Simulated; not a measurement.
# LiHg: the cost of one run

Computed with an electronic-structure code (DFT PBEsol, scalar-relativistic, plane waves, PAW, unless a step's input says otherwise).

1 further run of the same task is left out (set aside as unsound or not needed).

## Step 1: The system as given

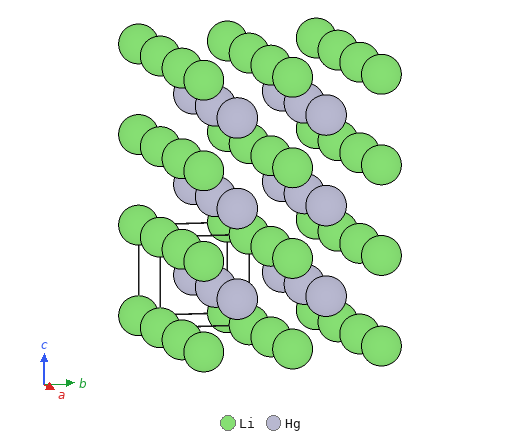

The starting structure, seen slightly off an axis (lithium green, mercury light grey). 3×2×3 cells are drawn. Atoms on the faces are drawn again on the opposite ones.

As a file:

```cif
data_structure
_symmetry_space_group_name_H-M 'P 1'
_symmetry_Int_Tables_number 1
_cell_length_a 3.2870
_cell_length_b 3.2870
_cell_length_c 3.2870
_cell_angle_alpha 90.000
_cell_angle_beta 90.000
_cell_angle_gamma 90.000
_cell_volume 35.51
loop_
_atom_site_label
_atom_site_type_symbol
_atom_site_fract_x
_atom_site_fract_y
_atom_site_fract_z
_atom_site_occupancy
Li1 Li 0.00000 0.00000 0.00000 1
Hg1 Hg 0.50000 0.50000 0.50000 1
```

The structure comes from the Crystallography Open Database.

## Step 2: A change within the space group

The change: strain xx, yy, zz, yz, xz, xy = -2.6, -2.6, -2.6, +0.0, +0.0, +0.0 %.

File input.yaml:

```yaml
crystal:
  lattice:
    - [3.20170235, 0.0, 0.0]
    - [0.0, 3.20170235, 0.0]
    - [0.0, 0.0, 3.20170235]
  atoms:
    - { symbol: Li, position: [0.0, 0.0, 0.0] }
    - { symbol: Hg, position: [0.5, 0.5, 0.5] }
basis:
  ecutwfc: 420
kpoints:
  mp_grid: { grid: [12, 12, 12] }
hamiltonian:
  xc: pbesol
scf:
  occupations: { method: gaussian, width: 0.1 }
output:
  forces: true
  stress: true
  eigenvalues: true
```

Started as:

```sh
> dft run input.yaml --threads 1 --pin off --max-ram 1331MiB --backend cpu --events-out ev --progress --plain --runs-dir out
```

What time and memory should one allow on 1 thread of an x86-64 CPU, shared host?

About 4.7 s, with a peak of 0.35 GiB.
